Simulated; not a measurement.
**GaHO (triplet): PBE, BLYP, r2SCAN, B97M-V, PBE0, B3LYP over vertical spin and charge gaps, def2-QZVPP**

Aim: run GaHO (triplet) with these functionals over vertical spin and charge gaps, and hold them against the top wave-function level at the same points.

Program: an electronic-structure code, Gaussian basis. Level of theory: def2-QZVPP, all electrons in the functionals. These are calculated values, not measurements.

Plan: PBE, BLYP, r2SCAN, B97M-V, PBE0, B3LYP, at charge 0, triplet; charge 0, singlet; charge 0, quintet; charge 1, doublet; charge 1, quartet.

10 further runs of the same task are left out: 10 set aside as unsound or not needed.

## Step 1: The geometry

The geometry is a PBE0/def2-TZVP stationary point (not a proven minimum). No spin-orbit coupling is included. The filled d shell of Ga may be among the frozen orbitals whatever the setting's name suggests; the logs give the count.

3 atoms, charge 0, spin multiplicity 3.

Atoms are counted from 1 here; the program's logs count them from 0.

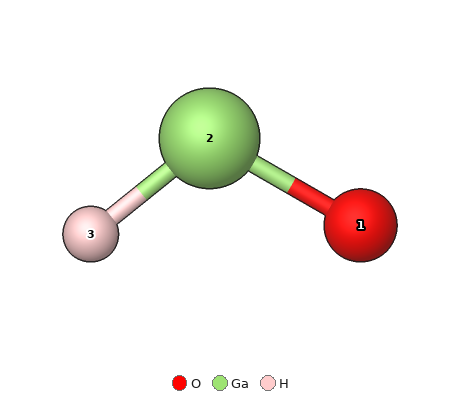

The structure; oxygen red, gallium green, hydrogen pink; atoms are numbered from 1 in the order of the file.

No dispersion term is added; B97M-V holds VV10 nonlocal correlation. B3LYP takes the VWN-RPA correlation.

The geometry shown and the zero of energy belong to the point charge 0, triplet. The yardstick, RCCSD(T), and other wave-function levels (R restricted, U unrestricted, valence and pair active spaces) come from earlier runs.

## Step 2: PBE, charge 0, triplet

The input, in.yaml:

```yaml
crystal:
  periodic: [false, false, false]
  atoms:
    - {symbol: O, position_ang: [0.000000, 0.086163, 1.502239]}
    - {symbol: Ga, position_ang: [0.000000, -0.040211, -0.330094]}
    - {symbol: H, position_ang: [0.000000, 1.413842, -1.011723]}
basis:
  gaussian: {orbitals: "def2-QZVPP.json"}
magnetization: {spin_polarized: true, initial_magnetization: 2}
hamiltonian: {xc: {name: PBE}}
output: {orbitals: {seedname: orbitals}}
```

On the command line:

```console
$ dft run in.yaml --threads 2 --pin off --events-out ev --progress --plain --max-ram 23808MiB --backend cuda --devices 0, --max-vram 18GiB
```

What it wrote (excerpt; [...] marks lines left out):

```text
Functional definition: PBE
  name "PBE"
  cite "Perdew, Burke & Ernzerhof, Phys. Rev. Lett. 77, 3865 (1996) doi:10.1103/PhysRevLett.77.3865"
  parent pbe
[...]
753 factors; their error is unknown
[...]
mean field -54430.44451153 eV, -2000.2819415185 hartree, gradient 6.6e-6 eV, S^2 2.005504; 7 other end points of the search recorded, 0 dependent functions left out
reference -54430.44455417 eV, -2000.2819430853 hartree; 21, 19 occupied and 155, 157 virtual orbitals, 753 factors
Total energy: -54430.44455417 eV, -2000.2819430853 hartree
```

Run time: 2.8 s. Hardware: 1 × H100 (card shared with other runs) with 2 threads of AMD EPYC 7R13, shared host; peak host memory 0.8 GiB.

From the report: ⟨S²⟩ of the determinant 2.006 (pure triplet: 2.00).

## Step 3: PBE, charge 0, singlet

in.yaml: that of step 2 with these lines changed.

```diff
@@ -8,3 +8,3 @@
   gaussian: {orbitals: "def2-QZVPP.json"}
-magnetization: {spin_polarized: true, initial_magnetization: 2}
+magnetization: {spin_polarized: true, initial_magnetization: 0}
 hamiltonian: {xc: {name: PBE}}
```

Launched as before.

What it wrote (excerpt; [...] marks lines left out):

```text
Functional definition: PBE
  name "PBE"
  cite "Perdew, Burke & Ernzerhof, Phys. Rev. Lett. 77, 3865 (1996) doi:10.1103/PhysRevLett.77.3865"
  parent pbe
[...]
753 factors; their error is unknown
[...]
mean field -54431.39014033 eV, -2000.3166927359 hartree, gradient 2.0e-5 eV, S^2 0.118384; 12 other end points of the search recorded, 0 dependent functions left out
reference -54431.39018243 eV, -2000.3166942829 hartree; 20, 20 occupied and 156, 156 virtual orbitals, 753 factors
Total energy: -54431.39018243 eV, -2000.3166942829 hartree
```

It took 4.7 s on 1 × H100 (card shared with other runs) with 2 threads of AMD EPYC 7R13, shared host; peak host memory 0.82 GiB.

From the report: ⟨S²⟩ of the determinant 0.118 (pure singlet: 0.00).

From charge 0, triplet: -0.946 eV.

## Step 4: PBE, charge 0, quintet

in.yaml: that of step 3 with these lines changed.

```diff
@@ -8,3 +8,3 @@
   gaussian: {orbitals: "def2-QZVPP.json"}
-magnetization: {spin_polarized: true, initial_magnetization: 0}
+magnetization: {spin_polarized: true, initial_magnetization: 4}
 hamiltonian: {xc: {name: PBE}}
```

Same command.

What it wrote (excerpt; [...] marks lines left out):

```text
Functional definition: PBE
  name "PBE"
  cite "Perdew, Burke & Ernzerhof, Phys. Rev. Lett. 77, 3865 (1996) doi:10.1103/PhysRevLett.77.3865"
  parent pbe
[...]
753 factors; their error is unknown
[...]
mean field -54425.52314529 eV, -2000.1010846450 hartree, gradient 1.7e-5 eV, S^2 6.008377; 7 other end points of the search recorded, 0 dependent functions left out
reference -54425.52319133 eV, -2000.1010863369 hartree; 22, 18 occupied and 154, 158 virtual orbitals, 753 factors
Total energy: -54425.52319133 eV, -2000.1010863369 hartree
```

Wall time 7 s (1 × H100 (card shared with other runs) with 2 threads of AMD EPYC 7R13, shared host); peak host memory 0.81 GiB.

From the report: ⟨S²⟩ of the determinant 6.008 (pure quintet: 6.00).

From charge 0, triplet: +4.921 eV.

## Step 5: PBE, charge 1, doublet

in.yaml: that of step 4 with these lines changed.

```diff
@@ -8,3 +8,4 @@
   gaussian: {orbitals: "def2-QZVPP.json"}
-magnetization: {spin_polarized: true, initial_magnetization: 4}
+total_charge: 1
+magnetization: {spin_polarized: true, initial_magnetization: 1}
 hamiltonian: {xc: {name: PBE}}
```

Same command.

What it wrote (excerpt; [...] marks lines left out):

```text
Functional definition: PBE
  name "PBE"
  cite "Perdew, Burke & Ernzerhof, Phys. Rev. Lett. 77, 3865 (1996) doi:10.1103/PhysRevLett.77.3865"
  parent pbe
[...]
753 factors; their error is unknown
[...]
mean field -54421.72477535 eV, -1999.9614971242 hartree, gradient 8.9e-6 eV, S^2 0.764076; 5 other end points of the search recorded, 0 dependent functions left out
reference -54421.72481108 eV, -1999.9614984371 hartree; 20, 19 occupied and 156, 157 virtual orbitals, 753 factors
Total energy: -54421.72481108 eV, -1999.9614984371 hartree
```

Run time: 3 s. Hardware: 1 × H100 (card shared with other runs) with 2 threads of AMD EPYC 7R13, shared host; peak host memory 0.81 GiB.

From the report: ⟨S²⟩ of the determinant 0.764 (pure doublet: 0.75).

From charge 0, triplet: +8.720 eV.

## Step 6: PBE, charge 1, quartet

in.yaml: that of step 5 with these lines changed.

```diff
@@ -9,3 +9,3 @@
 total_charge: 1
-magnetization: {spin_polarized: true, initial_magnetization: 1}
+magnetization: {spin_polarized: true, initial_magnetization: 3}
 hamiltonian: {xc: {name: PBE}}
```

The command is unchanged.

What it wrote (excerpt; [...] marks lines left out):

```text
Functional definition: PBE
  name "PBE"
  cite "Perdew, Burke & Ernzerhof, Phys. Rev. Lett. 77, 3865 (1996) doi:10.1103/PhysRevLett.77.3865"
  parent pbe
[...]
753 factors; their error is unknown
[...]
mean field -54419.29957572 eV, -1999.8723726817 hartree, gradient 3.0e-6 eV, S^2 3.760278; 7 other end points of the search recorded, 0 dependent functions left out
reference -54419.29961705 eV, -1999.8723742005 hartree; 21, 18 occupied and 155, 158 virtual orbitals, 753 factors
Total energy: -54419.29961705 eV, -1999.8723742005 hartree
```

It took 2.4 s on 1 × H100 (card shared with other runs) with 2 threads of AMD EPYC 7R13, shared host; peak host memory 0.81 GiB.

From the report: ⟨S²⟩ of the determinant 3.760 (pure quartet: 3.75).

From charge 0, triplet: +11.145 eV.

## Step 7: BLYP, charge 0, triplet

in.yaml: that of step 6 with these lines changed.

```diff
@@ -8,5 +8,3 @@
   gaussian: {orbitals: "def2-QZVPP.json"}
-total_charge: 1
-magnetization: {spin_polarized: true, initial_magnetization: 3}
-hamiltonian: {xc: {name: PBE}}
-output: {orbitals: {seedname: orbitals}}
+magnetization: {spin_polarized: true, initial_magnetization: 2}
+hamiltonian: {xc: {name: BLYP}}
```

The command is unchanged.

What it wrote (excerpt; [...] marks lines left out):

```text
Functional definition: BLYP
  name "BLYP"
  cite "Becke, Phys. Rev. A 38, 3098 (1988) doi:10.1103/PhysRevA.38.3098"
  cite "Lee, Yang & Parr, Phys. Rev. B 37, 785 (1988) doi:10.1103/PhysRevB.37.785"
[...]
753 factors; their error is unknown
[...]
mean field -54442.44941859 eV, -2000.7231137157 hartree, gradient 9.0e-6 eV, S^2 2.006146; 7 other end points of the search recorded, 0 dependent functions left out
reference -54442.44970080 eV, -2000.7231240866 hartree; 21, 19 occupied and 155, 157 virtual orbitals, 753 factors
Total energy: -54442.44970080 eV, -2000.7231240866 hartree
```

It took 2.6 s on 1 × H100 (card shared with other runs) with 2 threads of AMD EPYC 7R13, shared host; peak host memory 0.8 GiB.

From the report: ⟨S²⟩ of the determinant 2.006 (pure triplet: 2.00).

## Step 8: BLYP, charge 0, singlet

in.yaml: that of step 7 with these lines changed.

```diff
@@ -8,3 +8,3 @@
   gaussian: {orbitals: "def2-QZVPP.json"}
-magnetization: {spin_polarized: true, initial_magnetization: 2}
+magnetization: {spin_polarized: true, initial_magnetization: 0}
 hamiltonian: {xc: {name: BLYP}}
```

Same command.

What it wrote (excerpt; [...] marks lines left out):

```text
Functional definition: BLYP
  name "BLYP"
  cite "Becke, Phys. Rev. A 38, 3098 (1988) doi:10.1103/PhysRevA.38.3098"
  cite "Lee, Yang & Parr, Phys. Rev. B 37, 785 (1988) doi:10.1103/PhysRevB.37.785"
[...]
753 factors; their error is unknown
[...]
mean field -54443.42468736 eV, -2000.7589541817 hartree, gradient 8.8e-6 eV, S^2 0.068071; 12 other end points of the search recorded, 0 dependent functions left out
reference -54443.42496974 eV, -2000.7589645592 hartree; 20, 20 occupied and 156, 156 virtual orbitals, 753 factors
Total energy: -54443.42496974 eV, -2000.7589645592 hartree
```

Wall time 4.1 s (1 × H100 (card shared with other runs) with 2 threads of AMD EPYC 7R13, shared host); peak host memory 0.82 GiB.

From the report: ⟨S²⟩ of the determinant 0.068 (pure singlet: 0.00).

From charge 0, triplet: -0.975 eV.

## Step 9: BLYP, charge 0, quintet

in.yaml: that of step 8 with these lines changed.

```diff
@@ -8,3 +8,3 @@
   gaussian: {orbitals: "def2-QZVPP.json"}
-magnetization: {spin_polarized: true, initial_magnetization: 0}
+magnetization: {spin_polarized: true, initial_magnetization: 4}
 hamiltonian: {xc: {name: BLYP}}
```

Launched as before.

What it wrote (excerpt; [...] marks lines left out):

```text
Functional definition: BLYP
  name "BLYP"
  cite "Becke, Phys. Rev. A 38, 3098 (1988) doi:10.1103/PhysRevA.38.3098"
  cite "Lee, Yang & Parr, Phys. Rev. B 37, 785 (1988) doi:10.1103/PhysRevB.37.785"
[...]
753 factors; their error is unknown
[...]
mean field -54437.36623400 eV, -2000.5363101274 hartree, gradient 1.1e-5 eV, S^2 6.008756; 7 other end points of the search recorded, 0 dependent functions left out
reference -54437.36651387 eV, -2000.5363204125 hartree; 22, 18 occupied and 154, 158 virtual orbitals, 753 factors
Total energy: -54437.36651387 eV, -2000.5363204125 hartree
```

Run time: 12 s. Hardware: 1 × H100 (card shared with other runs) with 2 threads of AMD EPYC 7R13, shared host; peak host memory 0.8 GiB.

From the report: ⟨S²⟩ of the determinant 6.009 (pure quintet: 6.00).

From charge 0, triplet: +5.083 eV.

## Step 10: BLYP, charge 1, doublet

in.yaml: that of step 9 with these lines changed.

```diff
@@ -8,3 +8,4 @@
   gaussian: {orbitals: "def2-QZVPP.json"}
-magnetization: {spin_polarized: true, initial_magnetization: 4}
+total_charge: 1
+magnetization: {spin_polarized: true, initial_magnetization: 1}
 hamiltonian: {xc: {name: BLYP}}
```

Same command.

What it wrote (excerpt; [...] marks lines left out):

```text
Functional definition: BLYP
  name "BLYP"
  cite "Becke, Phys. Rev. A 38, 3098 (1988) doi:10.1103/PhysRevA.38.3098"
  cite "Lee, Yang & Parr, Phys. Rev. B 37, 785 (1988) doi:10.1103/PhysRevB.37.785"
[...]
753 factors; their error is unknown
[...]
mean field -54433.78725757 eV, -2000.4047851697 hartree, gradient 2.0e-6 eV, S^2 0.765225; 5 other end points of the search recorded, 0 dependent functions left out
reference -54433.78752444 eV, -2000.4047949767 hartree; 20, 19 occupied and 156, 157 virtual orbitals, 753 factors
Total energy: -54433.78752444 eV, -2000.4047949767 hartree
```

It took 3.4 s on 1 × H100 (card shared with other runs) with 2 threads of AMD EPYC 7R13, shared host; peak host memory 0.81 GiB.

From the report: ⟨S²⟩ of the determinant 0.765 (pure doublet: 0.75).

From charge 0, triplet: +8.662 eV.

## Step 11: BLYP, charge 1, quartet

in.yaml: that of step 10 with these lines changed.

```diff
@@ -9,3 +9,3 @@
 total_charge: 1
-magnetization: {spin_polarized: true, initial_magnetization: 1}
+magnetization: {spin_polarized: true, initial_magnetization: 3}
 hamiltonian: {xc: {name: BLYP}}
```

Launched as before.

What it wrote (excerpt; [...] marks lines left out):

```text
Functional definition: BLYP
  name "BLYP"
  cite "Becke, Phys. Rev. A 38, 3098 (1988) doi:10.1103/PhysRevA.38.3098"
  cite "Lee, Yang & Parr, Phys. Rev. B 37, 785 (1988) doi:10.1103/PhysRevB.37.785"
[...]
753 factors; their error is unknown
[...]
mean field -54431.36706483 eV, -2000.3158447269 hartree, gradient 8.2e-6 eV, S^2 3.760279; 7 other end points of the search recorded, 0 dependent functions left out
reference -54431.36733518 eV, -2000.3158546619 hartree; 21, 18 occupied and 155, 158 virtual orbitals, 753 factors
Total energy: -54431.36733518 eV, -2000.3158546619 hartree
```

Run time: 2.6 s. Hardware: 1 × H100 (card shared with other runs) with 2 threads of AMD EPYC 7R13, shared host; peak host memory 0.82 GiB.

From the report: ⟨S²⟩ of the determinant 3.760 (pure quartet: 3.75).

From charge 0, triplet: +11.082 eV.

## Step 12: r2SCAN, charge 0, triplet

in.yaml: that of step 11 with these lines changed.

```diff
@@ -8,4 +8,3 @@
   gaussian: {orbitals: "def2-QZVPP.json"}
-total_charge: 1
-magnetization: {spin_polarized: true, initial_magnetization: 3}
-hamiltonian: {xc: {name: BLYP}}
+magnetization: {spin_polarized: true, initial_magnetization: 2}
+hamiltonian: {xc: {name: r2SCAN}}
```

Launched as before.

What it wrote (excerpt; [...] marks lines left out):

```text
Functional definition: r2SCAN
  name "r2SCAN"
  cite "Furness, Kaplan, Ning, Perdew & Sun, J. Phys. Chem. Lett. 11, 8208 (2020) doi:10.1021/acs.jpclett.0c02405"
  cite "Furness, Kaplan, Ning, Perdew & Sun, J. Phys. Chem. Lett. 11, 9248 (2020) doi:10.1021/acs.jpclett.0c03077"
  parent r2scan
[...]
753 factors; their error is unknown
[...]
mean field -54439.26992682 eV, -2000.6062695482 hartree, gradient 7.1e-6 eV, S^2 2.011457; 3 other end points of the search recorded, 0 dependent functions left out
reference -54439.26994437 eV, -2000.6062701930 hartree; 21, 19 occupied and 155, 157 virtual orbitals, 753 factors
Total energy: -54439.26994437 eV, -2000.6062701930 hartree
```

Run time: 2.1 s. Hardware: 1 × H100 (card shared with other runs) with 2 threads of AMD EPYC 7R13, shared host; peak host memory 0.84 GiB.

From the report: ⟨S²⟩ of the determinant 2.011 (pure triplet: 2.00).

## Step 13: r2SCAN, charge 0, singlet

in.yaml: that of step 12 with these lines changed.

```diff
@@ -8,3 +8,3 @@
   gaussian: {orbitals: "def2-QZVPP.json"}
-magnetization: {spin_polarized: true, initial_magnetization: 2}
+magnetization: {spin_polarized: true, initial_magnetization: 0}
 hamiltonian: {xc: {name: r2SCAN}}
```

The command is unchanged.

What it wrote (excerpt; [...] marks lines left out):

```text
Functional definition: r2SCAN
  name "r2SCAN"
  cite "Furness, Kaplan, Ning, Perdew & Sun, J. Phys. Chem. Lett. 11, 8208 (2020) doi:10.1021/acs.jpclett.0c02405"
  cite "Furness, Kaplan, Ning, Perdew & Sun, J. Phys. Chem. Lett. 11, 9248 (2020) doi:10.1021/acs.jpclett.0c03077"
  parent r2scan
[...]
753 factors; their error is unknown
[...]
mean field -54439.84418729 eV, -2000.6273732313 hartree, gradient 3.7e-5 eV, S^2 0.521490; 7 other end points of the search recorded, 0 dependent functions left out
reference -54439.84420579 eV, -2000.6273739109 hartree; 20, 20 occupied and 156, 156 virtual orbitals, 753 factors
Total energy: -54439.84420579 eV, -2000.6273739109 hartree
```

It took 3.9 s on 1 × H100 (card shared with other runs) with 2 threads of AMD EPYC 7R13, shared host; peak host memory 0.83 GiB.

From the report: ⟨S²⟩ of the determinant 0.521 (pure singlet: 0.00). The determinant is far from a pure spin state, so its energy mixes those of several spin states (harmless only where they are near-degenerate, as at dissociation).

From charge 0, triplet: -0.574 eV.

(Continued in part 2 of 3.)
